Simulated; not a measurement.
# λ, α²F and ρ(T) of NaBi (P4/mmm)

Wanted: the electron–phonon coupling λ, α²F(ω) and the phonon-limited resistivity of NaBi (P4/mmm), on meshes from cheap to dear.

Main program and level: unnamed code; DFT PBEsol, scalar-relativistic, plane waves, PAW; PAW set soft_1.

## Step 1: The structure

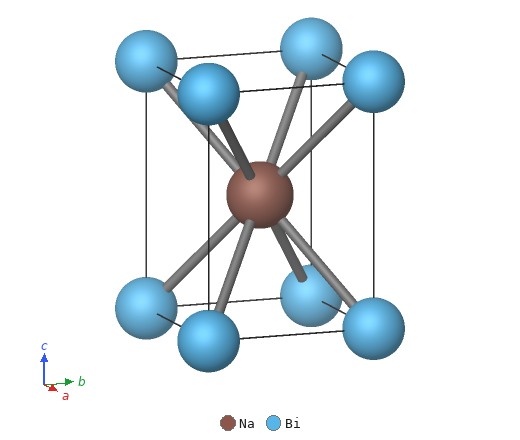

The cell as given, slightly off an axis (sodium brown, bismuth blue). Some periodic images of atoms are drawn too.

## Step 2: Relaxation

The structure is brought to rest under this functional.

input.yaml reads:

```yaml
crystal:
  lattice:
    - [3.40520362, 0.0, 0.0]
    - [0.0, 3.40520362, 0.0]
    - [0.0, 0.0, 4.86713862]
  atoms:
    - { symbol: Na, position: [0.5, 0.5, 0.5] }
    - { symbol: Bi, position: [0.0, 0.0, 0.0] }
kpoints:
  mp_grid: { grid: [8, 8, 6] }
hamiltonian:
  xc: pbesol
  pseudopotentials: { kind: paw, paw: { folder: soft_1 }, xc_functional: pbe }
scf:
  occupations: { method: gaussian, width: 0.1 }
output:
  forces: true
  stress: true
  eigenvalues: true
relax:
  adjacent_minimum: "off"
  f_tol: 0.005
  max_steps: 80
  cell: { stress_tol: 0.05 }
```

Run with:

```
dft run input.yaml --threads 16 --pin off --max-ram 92160MiB --backend cuda --events-out ev --progress --plain --runs-dir out --max-vram 78GiB
```

Numbers of over 12 decimals in the logs are rounded to 6 here.

What it wrote:

```text
Engine: dft, aarch64-unknown-linux-gnu
Pseudopotentials: kind: paw
Pseudopotential: Na, paw, valence charge 9, recommended cutoff 420 eV (normal), soft_1/Na.paw
Pseudopotential: Bi, paw, valence charge 15, recommended cutoff 420 eV (normal), soft_1/Bi.paw
Functional definition: PBEsol
  exchange = pbesol_x
  correlation = pbesol_c
[...]
Crystal: 2 atoms, lattice volume = 56.436 Å³
Basis set: ecut = 420 eV, 1093 PW (Γ), exchange–correlation on 48×48×72 points (8 copies of the dense FFT grid, shifted against one another)
Bands: 16, of which v1, the nominal top of the filled ones, is band 12 counted from 1 (11 counted from 0)
Symmetry: 16 space group operations
Space group: P4/mmm (ITA 123), of the structure as read, at distance tolerance 3.8e-5 Å
k-points: 60 of 384
Non-local potential: Na, projectors of the file, l = 0: 3, l = 1: 2, l = 2: 1
Non-local potential: Bi, projectors of the file, l = 0: 2, l = 1: 2, l = 2: 2, l = 3: 1
PAW form: soft (Blöchl's): semilocal exchange-correlation on the pseudo side does not see the compensation charge
PAW frozen core: Na, regenerated for the run's functional, and the local potential with it (the file was generated under x = pbe(κ = 0.804, μ = 0.219515), c = pbe(β = 0.066725))
PAW frozen core: Bi, regenerated for the run's functional, and the local potential with it (the file was generated under x = pbe(κ = 0.804, μ = 0.219515), c = pbe(β = 0.066725))
PAW one-centre angular grid: Na, 110 points (default); XC on 64 Gauss nodes
PAW one-centre angular grid: Bi, 590 points (default); XC on 64 Gauss nodes
Initial density: superposition of atomic densities (chi_scale 0.1, normalization cell, long waves kept (reshape's long-wave potential 0.00 eV rms))
Initial wavefunctions: pseudopotential atomic-orbital guess
[...]
Functional: x = pbesol(κ = 0.804, μ = 0.123457), c = pbesol(β = 0.046)
SCF iter   1: F=—  HF=-13721.630470 eV  |F-HF|=—  |Δ(HF+E_count)|=         —  Δρ=4.35e-2  dr2=1.51e0  ethr=3.10e-3  ⟨swp⟩=5.3  Hψ=5168  notcnv=0
preconditioner: auto → Kerker (q_TF=auto, 2.366 Å⁻¹)  [metal: Δε(μ)=0.038 eV  Ē_g=8.822 eV  σ=0.100 eV  W_gap=0.21  n_scr=14 (ndim 8)  ℏωp=12.1 eV  f_vac=0.000  D(μ)=0.81/eV (n_scr^D=2)]
SCF iter   2: F=—  HF=-13721.204449 eV  |F-HF|=—  |Δ(HF+E_count)|=   4.26e-1  Δρ=2.02e-2  dr2=5.63e-1  ethr=3.10e-3  ⟨swp⟩=2.2  Hψ=2297  notcnv=0
[...]
SCF iter   9: F=-13720.983740 eV  HF=-13720.983740 eV  |F-HF|=5.91e-10  |Δ(HF+E_count)|=   3.41e-9  Δρ=2.41e-6  dr2=5.58e-9  ethr=4.17e-10  ⟨swp⟩=5.6  Hψ=5633  notcnv=0
SCF 1 converged in 9 iterations: F = -13720.983740 eV  dr2 = 5.58e-9
  greatest PAW one-centre occupation: 0.999 electrons in one spin orbital (limit 2), on the Na atom at site 0 (counted from 0), in its partial waves of l = 0
relax step   1: F+E_penalty+E_count = -13720.98373986 eV  Δ(F+E_penalty+E_count) = +0.000e0 eV  max|allowed force component| = 8.239e-25 eV/Å  Δτ_max = 0.0000 Å  P = -0.614 GPa  Ω = 56.436 Å³  (9 SCF iters, dr2 threshold 1.00e-7 eV, accepted)
[...]
Crystal: 2 atoms, lattice volume = 55.601 Å³
Basis set: ecut = 420 eV, 1069 PW (Γ), exchange–correlation on 48×48×72 points (8 copies of the dense FFT grid, shifted against one another)
[...]
iter 1 solved again at ethr=6.95e-7 eV; its pass at ethr=3.10e-3 eV (dr2=1.67e-4 eV) is discarded
SCF iter   1: F=—  HF=-13720.985860 eV  |F-HF|=—  |Δ(HF+E_count)|=         —  Δρ=3.88e-4  dr2=1.67e-4  ethr=6.95e-7  ⟨swp⟩=2.7  Hψ=6548  notcnv=0
preconditioner: auto → Kerker (q_TF=auto, 2.372 Å⁻¹)  [metal: Δε(μ)=0.123 eV  Ē_g=9.338 eV  σ=0.100 eV  W_gap=0.50  n_scr=14 (ndim 8)  ℏωp=12.2 eV  f_vac=0.000  D(μ)=0.82/eV (n_scr^D=2)]
SCF iter   2: F=—  HF=-13720.985805 eV  |F-HF|=—  |Δ(HF+E_count)|=   5.55e-5  Δρ=2.30e-4  dr2=7.69e-5  ethr=6.95e-7  ⟨swp⟩=1.0  Hψ=960  notcnv=0
[...]
SCF iter   4: F=-13720.985774 eV  HF=-13720.985774 eV  |F-HF|=1.51e-8  |Δ(HF+E_count)|=   8.66e-7  Δρ=1.28e-5  dr2=6.08e-8  ethr=8.33e-10  ⟨swp⟩=4.6  Hψ=6282  notcnv=0
SCF 2 converged in 4 iterations: F = -13720.985774 eV  dr2 = 6.08e-8
relax step   2: F+E_penalty+E_count = -13720.98577424 eV  Δ(F+E_penalty+E_count) = -2.034e-3 eV  max|allowed force component| = 2.326e-25 eV/Å  Δτ_max = 0.0000 Å  P = -0.130 GPa  Ω = 55.601 Å³  energy of the carried Pulay correction = +4.094e-5 eV  (4 SCF iters, dr2 threshold 2.00e-7 eV, accepted)
[...]
Crystal: 2 atoms, lattice volume = 55.376 Å³
[...]
iter 1 solved again at ethr=5.15e-8 eV; its pass at ethr=3.10e-3 eV (dr2=1.24e-5 eV) is discarded
[...]
SCF iter   4: F=-13720.985885 eV  HF=-13720.985885 eV  |F-HF|=3.15e-9  |Δ(HF+E_count)|=   5.10e-8  Δρ=7.87e-6  dr2=1.96e-8  ethr=2.56e-10  ⟨swp⟩=4.0  Hψ=2774  notcnv=0
SCF 3 converged in 4 iterations: F = -13720.985885 eV  dr2 = 1.96e-8
relax step   3: F+E_penalty+E_count = -13720.98588508 eV  Δ(F+E_penalty+E_count) = -1.108e-4 eV  max|allowed force component| = 1.515e-27 eV/Å  Δτ_max = 0.0000 Å  P = -0.000 GPa  Ω = 55.376 Å³  energy of the carried Pulay correction = +5.198e-5 eV  (4 SCF iters, dr2 threshold 6.14e-8 eV, accepted)
[...]
iter 1 solved again at ethr=9.78e-8 eV; its pass at ethr=3.10e-3 eV (dr2=2.35e-5 eV) is discarded
SCF iter   1: F=—  HF=-13720.985749 eV  |F-HF|=—  |Δ(HF+E_count)|=         —  Δρ=1.54e-5  dr2=4.38e-8  ethr=9.78e-8  ⟨swp⟩=3.4  Hψ=7906  notcnv=0
[...]
SCF iter   2: F=—  HF=-13720.985832 eV  |F-HF|=—  |Δ(HF+E_count)|=   8.22e-5  Δρ=6.56e-6  dr2=6.26e-9  ethr=1.83e-10  ⟨swp⟩=2.3  Hψ=1600  notcnv=0
SCF iter   3: F=—  HF=-13720.985832 eV  |F-HF|=—  |Δ(HF+E_count)|=   3.23e-9  Δρ=2.02e-6  dr2=7.93e-10  ethr=2.61e-11  ⟨swp⟩=1.9  Hψ=1069  notcnv=0
SCF iter   4: F=—  HF=-13720.985832 eV  |F-HF|=—  |Δ(HF+E_count)|=  4.75e-10  Δρ=2.40e-7  dr2=2.24e-11  ethr=3.31e-12  ⟨swp⟩=3.0  Hψ=1677  notcnv=0
SCF iter   5: F=-13720.985832 eV  HF=-13720.985832 eV  |F-HF|=1.82e-12  |Δ(HF+E_count)|=  9.09e-12  Δρ=3.35e-8  dr2=5.97e-13  ethr=1.00e-12  ⟨swp⟩=6.4  Hψ=4351  notcnv=0
SCF 4 converged in 5 iterations: F = -13720.985832 eV  dr2 = 5.97e-13
relax step   4: F+E_penalty+E_count = -13720.98583170 eV  Δ(F+E_penalty+E_count) = +5.338e-5 eV  max|allowed force component| = 1.199e-28 eV/Å  Δτ_max = 0.0000 Å  P = -0.000 GPa  Ω = 55.376 Å³  stress off target by 2.54e-2 GPa  SCF on the basis re-selected at this cell (its energy is not comparable with the rows above)  (5 SCF iters)
basis re-selected at this cell: Δ(F+E_penalty+E_count) = +5.338e-5 eV, ΔP = +0.000 GPa vs the last step (what re-selecting the basis moved, of the pressure what is left beyond the Pulay correction that the steps carried, after the strain that the cell walked since its last selection, with what the two solves' SCF thresholds leave and, on support functions, any second-order correction that the steps lacked; it is no m [...]
SCF converged after 5 iterations
Free energy (F): -13720.985832 eV
Harris-Foulkes:  -13720.985832 eV  (|F-HF|=1.82e-12)
Internal energy: -13720.981733 eV  (E = F + TS)
E sigma→0 (E₀):  -13720.983782 eV
Entropy (-TS):   -0.004099 eV (-2.049 meV/atom)
Fermi energy:    7.766121 eV
--- Per-component energies (eV) ---
  E_band       = -315.995275
  E_kinetic    = 368.532467
  E_local      = -2715.661148  (includes V_loc(G=0)·N_el)
  E_nonlocal   = 688.871805
  E_hartree    = 957.301324
  E_xc         = -186.690435
  E_vxc        = -177.966623  (∫ρ·V_xc dr)
  E_paw        = -10793.611245  (= ΣΔE_a)
  E_vpaw       = -394.374648  (= ΣTr[D̂ρ^β])
  E_aug_tail   = 0.000220  (compensation charges beyond the density's cutoff)
  E_ewald      = -2039.869208
  E_core_change = 0.144488  (= ΣΔE_core)
  E_smearing   = -0.004099  (= −TS)
  E_closure    = -0.000000  (closes the sum)
  Σ components = -13720.985832   (vs F -13720.985832, Δ=0.00e0)
--- Forces (eV/Å), atoms counted from 1 ---
  atom   1  Na    -0.00000000    -0.00000000     0.00000000
  atom   2  Bi    -0.00000000     0.00000000     0.00000000
  max |Σ_I F_I| component: 2.65e-28 eV/Å
--- Stress (GPa, compression-positive) ---
        0.012562       0.000000       0.000000
        0.000000       0.012562      -0.000000
        0.000000      -0.000000      -0.025408
  P = ⅓ Tr σ = -0.0001 GPa (-0.001 kbar)
--- Band table (eV; the first three rows and the last of 60) ---
  k-point 0: bands = [... 8 lower, -14.5536, -4.2152, 5.7734, 8.2668, 10.8440, 10.8440, 14.1229, 14.6347]
  k-point 1: bands = [... 8 lower, -14.5535, -4.1691, 4.9058, 9.6028, 10.8859, 10.8859, 14.2233, 14.7783]
  k-point 2: bands = [... 8 lower, -14.5532, -4.0725, 3.9076, 10.9736, 10.9736, 11.9935, 14.4475, 15.2095]
  k-point 59: bands = [... 8 lower, -14.4943, -0.8955, 5.4335, 5.4335, 7.6205, 10.8411, 11.3865, 11.3865]
--- Relaxed structure (3 steps of the walk, 3 accepted, 1 SCFs on fresh bases) ---
  F+E_penalty+E_count = -13720.98583170 eV   max|allowed force component| = 1.199e-28 eV/Å   (the final SCF, on the basis selected at the relaxed cell)
  cell:  # Å, volume = 55.3758 Å³
    - [3.381929, 0, 0]
    - [0, 3.381929, 0]
    - [0, 0, 4.841627]
  atoms:
    - { symbol: Na, position: [0.5, 0.5, 0.5] }
    - { symbol: Bi, position: [0, 0, 0] }
```

Run time: 2.6 s. Hardware: 1 × NVIDIA GB200 with 16 threads of Arm Neoverse V2, shared host; peak memory 1.1 GiB.

Relaxation path:

| step | energy less that of the first step (eV) | largest force component (eV/Å) | pressure (GPa) | volume (Å³) |
| --- | --- | --- | --- | --- |
| 1 | 0.0000 | 0.0000 | -0.61 | 56.44 |
| 2 | -0.0020 | 0.0000 | -0.13 | 55.60 |
| 3 | -0.0021 | 0.0000 | 0.00 | 55.38 |
| 4* | -0.0021 | 0.0000 | 0.00 | 55.38 |

Relaxation steps marked * repeat the geometry before them on a plane-wave basis chosen anew for their cell, so energy and pressure can jump there.

The run keeps the 16 symmetry operations that it works with, so distortions that break them were not tested.

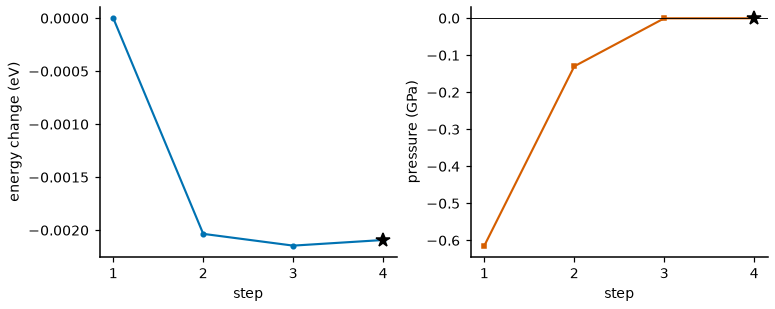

Energy and pressure along the relaxation. Stars mark steps on a basis chosen anew.

```csv
"conventional cell, symmetrised",before,after,change
a (Å),3.405,3.382,-0.7 %
b (Å),3.405,3.382,-0.7 %
c (Å),4.867,4.842,-0.5 %
volume (Å³/atom),28.22,27.69,-1.9 %
```

The relaxed structure:

```cif
data_structure
_symmetry_space_group_name_H-M 'P 1'
_symmetry_Int_Tables_number 1
_cell_length_a 3.3819
_cell_length_b 3.3819
_cell_length_c 4.8416
_cell_angle_alpha 90.000
_cell_angle_beta 90.000
_cell_angle_gamma 90.000
_cell_volume 55.38
loop_
_atom_site_label
_atom_site_type_symbol
_atom_site_fract_x
_atom_site_fract_y
_atom_site_fract_z
_atom_site_occupancy
Na1 Na 0.50000 0.50000 0.50000 1
Bi2 Bi 0.00000 0.00000 0.00000 1
```

This step gave:

```yaml
pressure: -9.49e-5 GPa
volume_per_atom: 27.69 Å³/atom
metallic_on_mesh: yes
gap_on_the_k_mesh: 0 eV
```

The largest force is now zero by symmetry and the largest stress component 0.025 GPa.

## Step 3: Relaxing tightly for phonons

No force is left; the cell is relaxed once more with another smearing and tight thresholds.

input.yaml, the sections that differ from step 2:

```yaml
crystal:
  lattice:
    - [3.3819289165, 0.0, 0.0]
    - [0.0, 3.3819289165, 0.0]
    - [0.0, 0.0, 4.8416274914]
  atoms:
    - { symbol: Na, position: [0.5, 0.5, 0.5] }
    - { symbol: Bi, position: [0.0, 0.0, 0.0] }
scf:
  occupations: { method: methfessel_paxton, width: 0.2 }
relax:
  adjacent_minimum: "off"
  f_tol: 0.001
  max_steps: 60
  cell: { stress_tol: 0.01 }
# kpoints, hamiltonian, output: as in step 2
```

What it wrote:

```text
[the first part of the log is left out]
  E_xc         = -186.689922
  E_vxc        = -177.966348  (∫ρ·V_xc dr)
  E_paw        = -10793.613868  (= ΣΔE_a)
  E_vpaw       = -394.378178  (= ΣTr[D̂ρ^β])
  E_aug_tail   = 0.000220  (compensation charges beyond the density's cutoff)
  E_ewald      = -2040.017617
  E_core_change = 0.144488  (= ΣΔE_core)
  E_smearing   = -0.001322  (= −TS)
  E_closure    = -0.000000  (closes the sum)
  Σ components = -13720.983757   (vs F -13720.983757, Δ=0.00e0)
[...]
--- Stress (GPa, compression-positive) ---
       -0.000935       0.000000       0.000000
        0.000000      -0.000935       0.000000
        0.000000       0.000000      -0.004035
  P = ⅓ Tr σ = -0.0020 GPa (-0.020 kbar)
--- Band table (eV; the first three rows and the last of 60) ---
[...]
--- Relaxed structure (2 steps of the walk, 2 accepted, 1 SCFs on fresh bases) ---
[...]
cell:  # Å, volume = 55.3639 Å³
    - [3.381733, 0, 0.0]
    - [0, 3.381733, 0.0]
    - [0.0, 0.0, 4.841148]
  atoms:
    - { symbol: Na, position: [0.5, 0.5, 0.500000] }
    - { symbol: Bi, position: [0.0, 0, 0.0] }
```

Elapsed: 2.1 s, on 1 × NVIDIA GB200 with 16 threads; peak memory 1.1 GiB; 4.7 s of CPU time.

Little changed from the start: no atom moved by 0.005 Å and no cell edge by 0.1 %.

This step gave:

```
pressure        : -0.001968 GPa
volume per atom : 27.68 Å³/atom
```

The largest force is now zero by symmetry and the largest stress component 0.0040 GPa, small enough for phonons.

(Part 1 of 4 ends here.)

[Logs are printed without paths, hosts, clocks, repeated set-up lines and the standing remarks that a program may print on its own settings, such as how far it seeks lower states.]

[Hosts, paths, dates, database ids (printed as entryN), source tags and the programs' standing remarks are cut or masked in the printed files.]
